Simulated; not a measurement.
TaN: single-point calculation

System: TaN (2 atoms in the cell).
Method: DFT, r2SCAN, plane waves, PAW, no spin polarisation.

The structure derives from an entry of the Crystallography Open Database. Some settings of this run were made unusual or wrong on purpose.

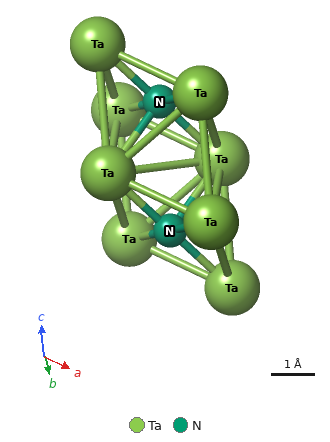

*The input geometry (ball-and-stick view of the reduced cell, seen at an oblique angle). An atom can appear more than once, as a periodic image.*

The input
```yaml
crystal:
  lattice:
    - [2.9728306085, -3.1e-09, 0.0001356491]
    - [-3.1e-09, 2.9728306085, 0.0001356491]
    - [1.4865211397, 1.4865211397, 2.2526721118]
  atoms:
    - { symbol: Ta, position: [0.0, 0.0, 0.0] }
    - { symbol: "N", position: [0.5, 0.5, 0.0] }
basis:
  ecutwfc: 500
kpoints:
  mp_grid: { grid: [12, 12, 15] }
hamiltonian:
  xc: r2scan
scf:
  occupations: { method: fixed }
  max_iter: 100
output:
  forces: true
  eigenvalues: true
  stress: true
```

Run as:
```bash
dft run input.yaml --threads 2 --pin off --max-ram 5120MiB --backend cpu --events-out ev --progress --plain --runs-dir out
```

Log
```
Engine: dft, aarch64-unknown-linux-gnu
Pseudopotentials: kind: paw
Pseudopotential: Ta, paw, valence charge 13, recommended cutoff 500 eV (meta_gga), Ta.paw
Pseudopotential: N, paw, valence charge 5, recommended cutoff 500 eV (meta_gga), N.paw
Functional definition: r2SCAN
  parameter k0 = 0.174
  parameter k1 = 0.065
  parameter a1 = 4.9479
  exchange = r2scan_x(k0 = k0, k1 = k1, a1 = a1)
  correlation = r2scan_c
Crystal: 2 atoms, lattice volume = 19.907 Å³
Basis set: ecut = 500 eV, 517 PW (Γ), exchange–correlation on 96×96×96 points (64 copies of the dense FFT grid, shifted against one another)
Bands: 13, of which v1, the nominal top of the filled ones, is band 9 counted from 1 (8 counted from 0)
Symmetry: 4 space group operations
Space group: C2/m (ITA 12), of the structure as read, at distance tolerance 2.7e-5 Å
k-points: 589 of 2160
Non-local potential: Ta, projectors of the file, l = 0: 3, l = 1: 2, l = 2: 2, l = 3: 1
Non-local potential: N, projectors of the file, l = 0: 2, l = 1: 2, l = 2: 1
PAW form: soft (Blöchl's): semilocal exchange-correlation on the pseudo side does not see the compensation charge
PAW frozen core: Ta, regenerated for the run's functional (the file was generated under x = pbe(κ = 0.804, μ = 0.2195149727645171), c = pbe(β = 0.06672455060314922))
PAW frozen core: N, regenerated for the run's functional (the file was generated under x = pbe(κ = 0.804, μ = 0.2195149727645171), c = pbe(β = 0.06672455060314922))
PAW one-centre angular grid: Ta, 590 points (default); XC on 160 Gauss nodes
PAW one-centre angular grid: N, 302 points (default); XC on 160 Gauss nodes
Initial density: superposition of atomic densities (neutral atoms: chi_scale 0, normalization atom), corrected by the library's trained network
Initial wavefunctions: pseudopotential atomic-orbital guess
Functional: x = r2scan, c = r2scan; τ floored in thin density (d = 2e-4 eV/Å³)
SCF iter   1: F=—  HF=-10330.255480 eV  |F-HF|=—  |Δ(HF+E_count)|=         —  Δρ=8.41e-3  dr2=6.07e-3  dr2_τ=1.75e-1  ethr=1.77e-3  ⟨swp⟩=4.0  Hψ=37532  notcnv=0  defer=906
preconditioner: auto → none  [insulator: Δε(μ)=0.009 eV  Ē_g=11.504 eV  n_scr=8 (ndim 8)  ℏωp=26.3 eV  f_vac=0.000  ε∞_Penn≈6.2]
SCF iter   2: F=—  HF=-10330.342869 eV  |F-HF|=—  |Δ(HF+E_count)|=   8.74e-2  Δρ=5.84e-3  dr2=3.65e-3  dr2_τ=2.42e-4  ethr=3.37e-5  ⟨swp⟩=2.5  Hψ=18644  notcnv=0  defer=1163
SCF iter   3: F=—  HF=-10330.346599 eV  |F-HF|=—  |Δ(HF+E_count)|=   3.73e-3  Δρ=6.28e-3  dr2=8.18e-3  dr2_τ=9.96e-4  ethr=2.03e-5  ⟨swp⟩=2.6  Hψ=12340  notcnv=0  defer=1169
SCF iter   4: F=—  HF=-10330.344570 eV  |F-HF|=—  |Δ(HF+E_count)|=   2.03e-3  Δρ=1.37e-3  dr2=3.72e-4  dr2_τ=2.39e-5  ethr=2.03e-5  ⟨swp⟩=2.3  Hψ=11739  notcnv=0  defer=1173
SCF iter   5: F=—  HF=-10330.344498 eV  |F-HF|=—  |Δ(HF+E_count)|=   7.22e-5  Δρ=2.73e-4  dr2=1.09e-5  dr2_τ=1.06e-6  ethr=2.07e-6  ⟨swp⟩=2.0  Hψ=11623  notcnv=0  defer=1156
SCF iter   6: F=—  HF=-10330.344506 eV  |F-HF|=—  |Δ(HF+E_count)|=   7.65e-6  Δρ=3.50e-5  dr2=1.53e-7  dr2_τ=9.96e-9  ethr=6.03e-8  ⟨swp⟩=2.0  Hψ=10521  notcnv=0  defer=1
SCF iter   7: F=-10330.344506 eV  HF=-10330.344506 eV  |F-HF|=1.90e-8  |Δ(HF+E_count)|=   3.55e-7  Δρ=1.34e-5  dr2=3.77e-8  dr2_τ=2.69e-9  ethr=5.56e-10  ⟨swp⟩=7.1  Hψ=39236  notcnv=0
SCF 1 converged in 7 iterations: F = -10330.344506 eV  dr2 = 3.77e-8
  greatest PAW one-centre occupation: 0.998 electrons in one spin orbital (limit 2), on the Ta atom at site 0 (counted from 0), in its partial waves of l = 0
SCF converged after 7 iterations
Free energy (F): -10330.344506 eV
Harris-Foulkes:  -10330.344506 eV  (|F-HF|=1.90e-8)
Internal energy: -10330.344506 eV  (E = F + TS)
E sigma→0 (E₀):  -10330.344506 eV
Fermi energy:    25.305048 eV
--- Per-component energies (eV) ---
  E_band       = -33.830227
  E_kinetic    = 509.619407
  E_local      = -544.095209  (includes V_loc(G=0)·N_el)
  E_nonlocal   = 61.008022
  E_hartree    = 188.268037
  E_xc         = -267.513022
  E_vxc        = -311.168521  (∫ρ·V_xc dr)
  E_paw        = -8553.292127  (= ΣΔE_a)
  E_vpaw       = -141.820595  (= ΣTr[D̂ρ^β])
  E_aug_tail   = 0.000115  (compensation charges beyond the density's cutoff)
  E_vtau       = 16.089294  (kinetic-family band-sum trace: ∫τ·v_τ [+ j·A + Jᵃ·Aᵃ] dr)
  E_ewald      = -1723.553885
  E_core_change = -0.785845  (= ΣΔE_core)
  E_smearing   = -0.000000  (= −TS)
  E_closure    = 0.000000  (closes the sum)
  Σ components = -10330.344506   (vs F -10330.344506, Δ=0.00e0)
--- Forces (eV/Å), atoms counted from 1 ---
  atom   1  Ta     0.00000000    -0.00000000     0.00000000
  atom   2  N      0.00000000     0.00000000     0.00000000
  max |Σ_I F_I| component: 3.16e-30 eV/Å
--- Stress (GPa, compression-positive) ---
       55.562573      -0.051443       0.040330
       -0.051443      55.562573       0.040330
        0.040330       0.040330      -5.069338
  P = ⅓ Tr σ = 35.3519 GPa (353.519 kbar)
--- Band table (eV; the first three rows and the last of 589) ---
  k-point 0: bands = ["-48.0201", "-13.6249", "-13.5777", "-13.5763", "2.7996", "18.8047", "19.1311", "19.1318", "20.4262", "21.3783", "21.3783", "22.4501", "24.0572"]
  k-point 1: bands = ["-48.0161", "-13.6703", "-13.5904", "-13.5890", "2.9230", "17.7672", "18.9345", "18.9351", "20.2325", "21.7937", "21.7938", "23.7271", "24.1221"]
  k-point 2: bands = ["-48.0048", "-13.7948", "-13.6263", "-13.6249", "3.2476", "16.2081", "18.6054", "18.6060", "19.7326", "22.7513", "22.7515", "24.3095", "25.7921"]
  k-point 588: bands = ["-47.8988", "-14.5386", "-14.0757", "-13.9373", "4.0176", "16.4235", "17.1215", "17.8265", "18.4444", "25.7602", "26.5747", "27.8536", "29.2589"]
```

Outcome

| quantity | value |
| --- | --- |
| outcome | converged |
| space group (tolerance 0.01 Å) | I4/mmm (139) |
| electrons treated | 18 |
| free energy | −10330.3445 eV |
| Fermi energy | 25.305 eV |
| gap on the k-point mesh | none (metallic) |
| pressure | 35.35 GPa |
| largest force (length of the vector) | under 0.001 eV/Å |
| hardware | 2 threads of Arm Neoverse V1, 24 GiB of memory available, shared host |
| wall time | 13 s (CPU time 26 s) |
| peak memory | 0.5 GiB |

This input holds a deliberate fault: fixed occupations whatever the gap (`scf.occupations`). Fixed occupations are valid only where a gap stays open. The run converged all the same; its numbers are those of the faulty input and shouldn't be used. Warnings of the run: filled and empty bands overlap.
